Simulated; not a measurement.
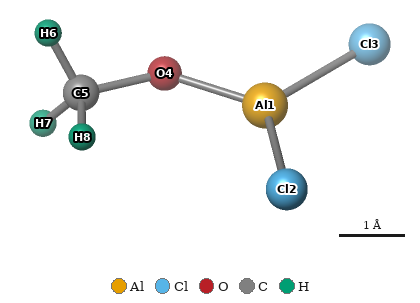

Figure 1. The structure as given in the input (ball-and-stick view, seen at a tilt; atoms are numbered from 1 in the order of the input). Sticks mark near contacts.

## Geometry relaxation, with input and output: CH₃AlCl₂O

- system: CH₃AlCl₂O
- method: RKS PBE0-D4/def2-TZVP

Figures and captions count atoms from 1; the log counts them from 0 in places.

Input
```yaml
crystal:
  periodic: [false, false, false]
  atoms:
    - {symbol: Al, position_ang: [-1.075315, 0.620347, -0.257250]}
    - {symbol: Cl, position_ang: [-1.494685, -0.250923, -2.107412]}
    - {symbol: Cl, position_ang: [-2.512111, 1.797986, 0.671585]}
    - {symbol: O, position_ang: [0.476395, 0.607252, 0.358311]}
    - {symbol: C, position_ang: [1.700229, 0.053603, -0.039565]}
    - {symbol: H, position_ang: [2.456975, 0.840745, -0.104180]}
    - {symbol: H, position_ang: [2.036373, -0.680374, 0.699619]}
    - {symbol: H, position_ang: [1.636646, -0.443502, -1.014106]}
basis:
  gaussian: {orbitals: def2-TZVP}
hamiltonian: {xc: pbe0, dispersion: d4}
relax: {f_tol: 0.005, max_steps: 200}
```

Run on 8 threads of Arm Neoverse V1, 23 GiB of memory available, shared host.

Command:
```bash
dft run in.yaml --threads 8 --pin off --events-out ev --progress --plain --max-ram 19148MiB
```

What the program printed
```
Functional definition: PBE0
  name "PBE0"
  cite "Adamo & Barone, J. Chem. Phys. 110, 6158 (1999) doi:10.1063/1.478522"
  cite "Perdew, Burke & Ernzerhof, Phys. Rev. Lett. 77, 3865 (1996) doi:10.1103/PhysRevLett.77.3865"
  parent pbe
  parameter a = 0.25
  parameter kappa = 0.804
  parameter beta = 0.06672455060314922
  exchange = (1 - a)*pbe_x(kappa = kappa, mu = beta*pi^2/3) + a*exact_x
  correlation = pbe_c(beta = beta)
1278 factors; their error is unknown
mean field evaluation 1: about -34761.6468 eV, gradient 5.6e1 eV
mean field evaluation 2: about -34747.9035 eV, gradient 1.0e2 eV
mean field evaluation 4: about -34767.5897 eV, gradient 4.5e0 eV
mean field evaluation 8: about -34767.6258 eV, gradient 6.6e-2 eV
mean field evaluation 16: about -34767.7120 eV, gradient 7.5e-5 eV
mean field -34767.71201747 eV, -1277.6898502403 hartree, gradient 7.5e-5 eV, S^2 0.000000; 0 other end points of the search recorded, 0 dependent functions left out
the calculation of the forces begins
reference -34767.71205027 eV, -1277.6898514458 hartree; 32, 32 occupied and 159, 159 virtual orbitals, 1278 factors
relax step   1: F+E_penalty+E_count = -34767.87587730 eV  Δ(F+E_penalty+E_count) = +0.000e0 eV  max|allowed force component| = 3.310e-1 eV/Å  Δτ_max = 0.0000 Å  (27 SCF iters, accepted)
these checks for a lower state are left out or cut short: starts, cluster_reference, orbital_swaps, neighbouring_geometries, increment
1278 factors; their error is unknown
mean field -34767.73216345 eV, -1277.6905905914 hartree, gradient 1.8e-5 eV, S^2 0.000000; 0 other end points of the search recorded, 0 dependent functions left out
the calculation of the forces begins
reference -34767.73219622 eV, -1277.6905917958 hartree; 32, 32 occupied and 159, 159 virtual orbitals, 1278 factors
relax step   2: F+E_penalty+E_count = -34767.89598698 eV  Δ(F+E_penalty+E_count) = -2.011e-2 eV  max|allowed force component| = 1.541e-1 eV/Å  Δτ_max = 0.0786 Å  (30 SCF iters, accepted)
these checks for a lower state are left out or cut short: starts, cluster_reference, orbital_swaps, neighbouring_geometries, increment
1278 factors; their error is unknown
mean field -34767.73276841 eV, -1277.6906128234 hartree, gradient 1.4e-5 eV, S^2 0.000000; 0 other end points of the search recorded, 0 dependent functions left out
the calculation of the forces begins
reference -34767.73280117 eV, -1277.6906140273 hartree; 32, 32 occupied and 159, 159 virtual orbitals, 1278 factors
relax step   3: F+E_penalty+E_count = -34767.89669933 eV  Δ(F+E_penalty+E_count) = -7.124e-4 eV  max|allowed force component| = 1.100e-1 eV/Å  Δτ_max = 0.0069 Å  (32 SCF iters, accepted)
these checks for a lower state are left out or cut short: starts, cluster_reference, orbital_swaps, neighbouring_geometries, increment
1278 factors; their error is unknown
mean field evaluation 32: about -34767.6457 eV, gradient 1.1e0 eV
mean field -34767.73337742 eV, -1277.6906352041 hartree, gradient 1.4e-5 eV, S^2 0.000000; 0 other end points of the search recorded, 0 dependent functions left out
the calculation of the forces begins
reference -34767.73341017 eV, -1277.6906364075 hartree; 32, 32 occupied and 159, 159 virtual orbitals, 1278 factors
relax step   4: F+E_penalty+E_count = -34767.89746494 eV  Δ(F+E_penalty+E_count) = -7.656e-4 eV  max|allowed force component| = 2.531e-2 eV/Å  Δτ_max = 0.0192 Å  (31 SCF iters, accepted)
these checks for a lower state are left out or cut short: starts, cluster_reference, orbital_swaps, neighbouring_geometries, increment
1278 factors; their error is unknown
mean field -34767.73359868 eV, -1277.6906433354 hartree, gradient 1.3e-5 eV, S^2 0.000000; 0 other end points of the search recorded, 0 dependent functions left out
the calculation of the forces begins
reference -34767.73363143 eV, -1277.6906445389 hartree; 32, 32 occupied and 159, 159 virtual orbitals, 1278 factors
relax step   5: F+E_penalty+E_count = -34767.89768562 eV  Δ(F+E_penalty+E_count) = -2.207e-4 eV  max|allowed force component| = 2.692e-2 eV/Å  Δτ_max = 0.0125 Å  (31 SCF iters, accepted)
these checks for a lower state are left out or cut short: starts, cluster_reference, orbital_swaps, neighbouring_geometries, increment
1278 factors; their error is unknown
mean field -34767.73378732 eV, -1277.6906502676 hartree, gradient 1.3e-5 eV, S^2 0.000000; 0 other end points of the search recorded, 0 dependent functions left out
the calculation of the forces begins
reference -34767.73382008 eV, -1277.6906514716 hartree; 32, 32 occupied and 159, 159 virtual orbitals, 1278 factors
relax step   6: F+E_penalty+E_count = -34767.89781998 eV  Δ(F+E_penalty+E_count) = -1.344e-4 eV  max|allowed force component| = 2.141e-2 eV/Å  Δτ_max = 0.0144 Å  (31 SCF iters, accepted)
these checks for a lower state are left out or cut short: starts, cluster_reference, orbital_swaps, neighbouring_geometries, increment
1278 factors; their error is unknown
mean field -34767.73382958 eV, -1277.6906518205 hartree, gradient 1.3e-5 eV, S^2 0.000000; 0 other end points of the search recorded, 0 dependent functions left out
the calculation of the forces begins
reference -34767.73386235 eV, -1277.6906530248 hartree; 32, 32 occupied and 159, 159 virtual orbitals, 1278 factors
relax step   7: F+E_penalty+E_count = -34767.89783772 eV  Δ(F+E_penalty+E_count) = -1.774e-5 eV  max|allowed force component| = 8.638e-3 eV/Å  Δτ_max = 0.0033 Å  (32 SCF iters, accepted)
these checks for a lower state are left out or cut short: starts, cluster_reference, orbital_swaps, neighbouring_geometries, increment
1278 factors; their error is unknown
mean field evaluation 64: about -34767.7339 eV, gradient 2.7e-3 eV
mean field -34767.73387753 eV, -1277.6906535826 hartree, gradient 1.3e-5 eV, S^2 0.000000; 0 other end points of the search recorded, 0 dependent functions left out
the calculation of the forces begins
reference -34767.73391031 eV, -1277.6906547876 hartree; 32, 32 occupied and 159, 159 virtual orbitals, 1278 factors
relax step   8: F+E_penalty+E_count = -34767.89785358 eV  Δ(F+E_penalty+E_count) = -1.585e-5 eV  max|allowed force component| = 8.626e-3 eV/Å  Δτ_max = 0.0051 Å  (32 SCF iters, accepted)
these checks for a lower state are left out or cut short: starts, cluster_reference, orbital_swaps, neighbouring_geometries, increment
1278 factors; their error is unknown
mean field -34767.73393073 eV, -1277.6906555379 hartree, gradient 1.3e-5 eV, S^2 0.000000; 0 other end points of the search recorded, 0 dependent functions left out
the calculation of the forces begins
reference -34767.73396356 eV, -1277.6906567443 hartree; 32, 32 occupied and 159, 159 virtual orbitals, 1278 factors
relax step   9: F+E_penalty+E_count = -34767.89782576 eV  Δ(F+E_penalty+E_count) = +2.782e-5 eV  max|allowed force component| = 4.263e-2 eV/Å  Δτ_max = 0.0092 Å  (32 SCF iters, rejected (line search))
these checks for a lower state are left out or cut short: starts, cluster_reference, orbital_swaps, neighbouring_geometries, increment
1278 factors; their error is unknown
mean field -34767.73392581 eV, -1277.6906553569 hartree, gradient 1.3e-5 eV, S^2 0.000000; 0 other end points of the search recorded, 0 dependent functions left out
the calculation of the forces begins
reference -34767.73395861 eV, -1277.6906565625 hartree; 32, 32 occupied and 159, 159 virtual orbitals, 1278 factors
relax step  10: F+E_penalty+E_count = -34767.89787884 eV  Δ(F+E_penalty+E_count) = -2.526e-5 eV  max|allowed force component| = 1.803e-3 eV/Å  Δτ_max = 0.0046 Å  (32 SCF iters, accepted)
these checks for a lower state are left out or cut short: starts, cluster_reference, orbital_swaps, neighbouring_geometries, increment
1278 factors; their error is unknown
mean field -34767.73396265 eV, -1277.6906567107 hartree, gradient 1.3e-5 eV, S^2 0.000000; 0 other end points of the search recorded, 0 dependent functions left out
the calculation of the forces begins
reference -34767.73399547 eV, -1277.6906579169 hartree; 32, 32 occupied and 159, 159 virtual orbitals, 1278 factors
relax step  11: F+E_penalty+E_count = -34767.89788471 eV  Δ(F+E_penalty+E_count) = -5.872e-6 eV  max|allowed force component| = 1.953e-3 eV/Å  Δτ_max = 0.0054 Å  (32 SCF iters, accepted)
1278 factors; their error is unknown
mean field evaluation 96: about -34748.4481 eV, gradient 1.0e2 eV
```

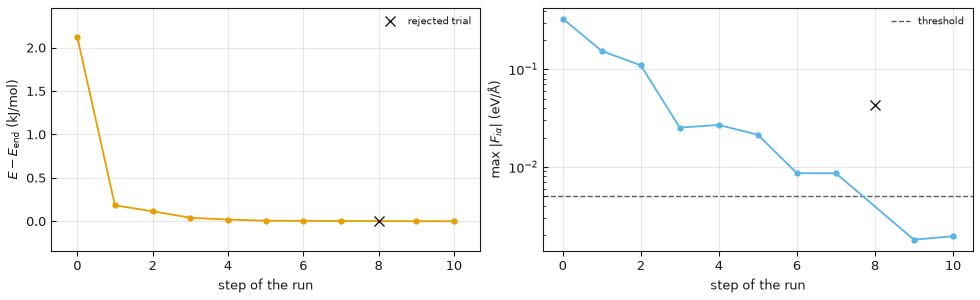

Figure 2. Progress of the relaxation, step by step (the first geometry is step 0 here and step 1 in the log).

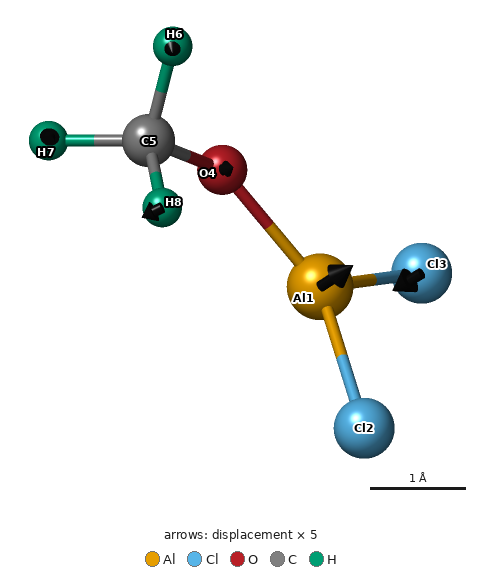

Figure 3. The starting structure with the displacements as black arrows, magnified 5 times (ball-and-stick view, seen at a tilt). The two geometries are laid on each other by the best rigid fit. Over 10 geometry steps the energy falls by 2.12 kJ/mol. The largest force component goes from 0.33 to 0.002 eV/Å. The line search rejected the trial step at point 8 (counted from 0) and went back. Al1 moves most after the best rigid fit: 0.094 Å. By element the largest moves are Al 0.094 Å, Cl 0.081 Å, H 0.050 Å, O 0.031 Å, C 0.006 Å. Distances before and after: Al1–Cl2 2.088 → 2.080 Å, Al1–Cl3 2.077 → 2.071 Å, Al1–O4 1.669 → 1.664 Å. (Atoms are counted from 1 in the order of the input.)

```
mean field -34767.73396265 eV, -1277.6906567107 hartree, gradient 1.3e-5 eV, S^2 0.000000; 1 other end points of the search recorded, 0 dependent functions left out
the calculation of the forces begins
reference -34767.73399547 eV, -1277.6906579169 hartree; 32, 32 occupied and 159, 159 virtual orbitals, 1278 factors
Total energy: -34767.89791753 eV, -1277.6966819416 hartree
Atom 0 at    -1.054641     0.696930    -0.307433 Å, force     0.000686    -0.000627    -0.000887 eV/Å
Atom 1 at    -1.498631    -0.238145    -2.112013 Å, force     0.000308     0.000314     0.000392 eV/Å
Atom 2 at    -2.527410     1.732919     0.715409 Å, force    -0.000108     0.000150     0.000225 eV/Å
Atom 3 at     0.479399     0.625673     0.334140 Å, force    -0.001953     0.000913     0.001432 eV/Å
Atom 4 at     1.701292     0.047473    -0.037106 Å, force     0.001878    -0.000787    -0.001207 eV/Å
Atom 5 at     2.463791     0.826061    -0.129634 Å, force    -0.000495    -0.000290    -0.000150 eV/Å
Atom 6 at     2.024606    -0.657495     0.734049 Å, force    -0.000201     0.000353     0.000025 eV/Å
Atom 7 at     1.636101    -0.488282    -0.990410 Å, force    -0.000116    -0.000027     0.000170 eV/Å
Dipole moment:     0.341960    -0.116109    -0.026421 e Å
```

Trajectory as extended XYZ (Å, eV, eV/Å), 11 frames, from step=1 to step=11
```
8
Properties=species:S:1:pos:R:3:forces:R:3 step=1 energy=-34767.87588
Al   -1.0753    0.6203   -0.2572    0.1149   0.3310  -0.2052
Cl   -1.4947   -0.2509   -2.1074    0.0007  -0.0503   0.1641
Cl   -2.5121    1.7980    0.6716    0.0397  -0.1594   0.0217
O     0.4764    0.6073    0.3583   -0.1773  -0.0822   0.0224
C     1.7002    0.0536   -0.0396    0.0583  -0.0726  -0.0049
H     2.4570    0.8407   -0.1042   -0.0216   0.0137   0.0044
H     2.0364   -0.6804    0.6996   -0.0120   0.0146  -0.0089
H     1.6366   -0.4435   -1.0141   -0.0026   0.0051   0.0064
8
Properties=species:S:1:pos:R:3:forces:R:3 step=2 energy=-34767.89599
Al   -1.0577    0.6853   -0.2978    0.0786  -0.0057   0.0232
Cl   -1.5002   -0.2832   -2.0896    0.0136   0.0377   0.0641
Cl   -2.5174    1.7814    0.6863    0.0368  -0.0423  -0.0254
O     0.4738    0.5994    0.3619   -0.1541   0.0086  -0.0485
C     1.6993    0.0489   -0.0378    0.0503   0.0256  -0.0363
H     2.4536    0.8397   -0.0887    0.0086  -0.0144   0.0041
H     2.0328   -0.6937    0.6931   -0.0289   0.0056   0.0013
H     1.6402   -0.4327   -1.0203   -0.0048  -0.0150   0.0174
8
Properties=species:S:1:pos:R:3:forces:R:3 step=3 energy=-34767.89670
Al   -1.0567    0.6868   -0.2986    0.0752  -0.0034   0.0276
Cl   -1.4991   -0.2792   -2.0890    0.0060   0.0171   0.0267
Cl   -2.5181    1.7748    0.6880    0.0123  -0.0209  -0.0074
O     0.4746    0.6039    0.3589   -0.1100   0.0121  -0.0448
C     1.6993    0.0497   -0.0385    0.0344   0.0093  -0.0169
H     2.4566    0.8375   -0.0919    0.0020  -0.0105   0.0016
H     2.0287   -0.6908    0.6961   -0.0158   0.0034   0.0024
H     1.6392   -0.4375   -1.0181   -0.0041  -0.0072   0.0108
8
Properties=species:S:1:pos:R:3:forces:R:3 step=4 energy=-34767.89747
Al   -1.0541    0.6912   -0.3008    0.0242   0.0058   0.0203
Cl   -1.4953   -0.2683   -2.0915   -0.0048  -0.0104  -0.0233
Cl   -2.5216    1.7576    0.6959   -0.0146   0.0051   0.0121
O     0.4771    0.6171    0.3502   -0.0025   0.0075  -0.0253
C     1.6994    0.0506   -0.0396    0.0034  -0.0135   0.0140
H     2.4631    0.8311   -0.1024   -0.0070  -0.0042  -0.0015
H     2.0200   -0.6822    0.7064    0.0036   0.0036   0.0003
H     1.6359   -0.4519   -1.0112   -0.0024   0.0060   0.0034
8
Properties=species:S:1:pos:R:3:forces:R:3 step=5 energy=-34767.89769
Al   -1.0530    0.6940   -0.3023   -0.0052   0.0072   0.0086
Cl   -1.4933   -0.2609   -2.0959   -0.0043  -0.0091  -0.0202
Cl   -2.5248    1.7475    0.7024   -0.0103   0.0049   0.0087
O     0.4792    0.6253    0.3444    0.0269  -0.0008  -0.0130
C     1.6995    0.0502   -0.0395   -0.0059  -0.0106   0.0159
H     2.4661    0.8271   -0.1104   -0.0052  -0.0022  -0.0016
H     2.0170   -0.6761    0.7142    0.0050   0.0042  -0.0012
H     1.6338   -0.4620   -1.0059   -0.0010   0.0064   0.0027
8
Properties=species:S:1:pos:R:3:forces:R:3 step=6 energy=-34767.89782
Al   -1.0525    0.6971   -0.3044   -0.0131   0.0041  -0.0002
Cl   -1.4923   -0.2514   -2.1026   -0.0010  -0.0014  -0.0040
Cl   -2.5287    1.7362    0.7104    0.0004   0.0004   0.0007
O     0.4818    0.6338    0.3377    0.0214  -0.0095  -0.0052
C     1.7000    0.0492   -0.0389   -0.0087   0.0008   0.0083
H     2.4688    0.8228   -0.1202   -0.0012  -0.0018  -0.0008
H     2.0156   -0.6682    0.7240    0.0016   0.0042  -0.0027
H     1.6318   -0.4743   -0.9989    0.0005   0.0033   0.0037
8
Properties=species:S:1:pos:R:3:forces:R:3 step=7 energy=-34767.89784
Al   -1.0528    0.6975   -0.3050   -0.0035   0.0022   0.0009
Cl   -1.4930   -0.2490   -2.1046   -0.0002   0.0007   0.0003
Cl   -2.5289    1.7345    0.7120    0.0011  -0.0001  -0.0005
O     0.4820    0.6341    0.3366    0.0064  -0.0086  -0.0054
C     1.7001    0.0489   -0.0386   -0.0051   0.0046   0.0044
H     2.4686    0.8224   -0.1223    0.0004  -0.0006  -0.0006
H     2.0165   -0.6662    0.7262    0.0005   0.0017  -0.0007
H     1.6320   -0.4770   -0.9972    0.0004   0.0004   0.0016
8
Properties=species:S:1:pos:R:3:forces:R:3 step=8 energy=-34767.89785
Al   -1.0536    0.6966   -0.3055    0.0055   0.0047  -0.0003
Cl   -1.4944   -0.2451   -2.1075    0.0003   0.0004   0.0034
Cl   -2.5286    1.7334    0.7134    0.0006  -0.0014  -0.0001
O     0.4817    0.6327    0.3355   -0.0086  -0.0065  -0.0038
C     1.7004    0.0485   -0.0381    0.0016   0.0047   0.0010
H     2.4676    0.8230   -0.1252    0.0008   0.0005  -0.0005
H     2.0187   -0.6630    0.7291   -0.0002  -0.0005   0.0009
H     1.6328   -0.4809   -0.9947    0.0000  -0.0017  -0.0006
8
Properties=species:S:1:pos:R:3:forces:R:3 step=9 energy=-34767.89783 accepted=F
Al   -1.0542    0.6997   -0.3096    0.0215  -0.0154   0.0129
Cl   -1.4993   -0.2393   -2.1123    0.0033   0.0077   0.0057
Cl   -2.5278    1.7304    0.7174    0.0015   0.0030  -0.0040
O     0.4805    0.6282    0.3330   -0.0426   0.0078  -0.0049
C     1.7010    0.0474   -0.0368    0.0195   0.0069  -0.0094
H     2.4650    0.8244   -0.1294    0.0021   0.0014  -0.0001
H     2.0234   -0.6575    0.7347   -0.0041  -0.0044   0.0041
H     1.6359   -0.4882   -0.9900   -0.0012  -0.0070  -0.0043
8
Properties=species:S:1:pos:R:3:forces:R:3 step=10 energy=-34767.89788
Al   -1.0541    0.6970   -0.3065    0.0007   0.0002  -0.0003
Cl   -1.4966   -0.2423   -2.1093   -0.0002   0.0005   0.0004
Cl   -2.5278    1.7339    0.7141    0.0000   0.0000   0.0001
O     0.4802    0.6283    0.3351   -0.0018  -0.0008  -0.0005
C     1.7009    0.0480   -0.0376    0.0005   0.0005   0.0003
H     2.4654    0.8249   -0.1268    0.0001   0.0001  -0.0002
H     2.0217   -0.6607    0.7310    0.0006   0.0000   0.0003
H     1.6348   -0.4840   -0.9930    0.0001  -0.0005   0.0000
8
Properties=species:S:1:pos:R:3:forces:R:3 step=11 energy=-34767.89788
Al   -1.0546    0.6969   -0.3074    0.0007  -0.0006  -0.0009
Cl   -1.4986   -0.2381   -2.1120    0.0003   0.0003   0.0004
Cl   -2.5274    1.7329    0.7154   -0.0001   0.0001   0.0002
O     0.4794    0.6257    0.3341   -0.0020   0.0009   0.0014
C     1.7013    0.0475   -0.0371    0.0019  -0.0008  -0.0012
H     2.4638    0.8261   -0.1296   -0.0005  -0.0003  -0.0001
H     2.0246   -0.6575    0.7340   -0.0002   0.0004   0.0000
H     1.6361   -0.4883   -0.9904   -0.0001   0.0000   0.0002
```

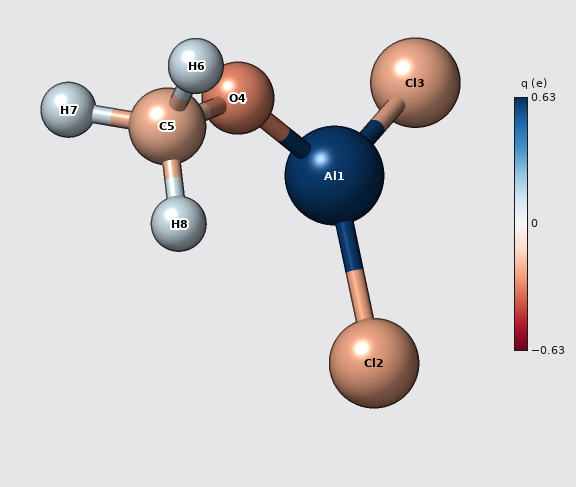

Figure 4. Mulliken charges, as the colour of each atom (ball-and-stick view, seen at a tilt; atoms are numbered from 1 in the order of the input; Mulliken charges depend strongly on the basis). By element: Al +0.60, Cl −0.24 to −0.22, O −0.30, C −0.21 and H +0.12 to +0.13 e.

Key numbers

```json
{"quantity": "outcome", "value": "converged"}
{"quantity": "total energy", "value": "−34767.8979 eV"}
{"quantity": "mean-field energy", "value": "−34767.7340 eV"}
{"quantity": "dispersion energy", "value": "−0.1639 eV"}
{"quantity": "SCF solution under orbital rotations", "value": "stable"}
{"quantity": "largest force (length of the vector) at the end", "value": "0.003 eV/Å"}
{"quantity": "dipole moment", "value": "1.74 D"}
{"quantity": "wall time", "value": "23 s (CPU time 2.7 min)"}
{"quantity": "peak memory", "value": "0.55 GiB"}
```
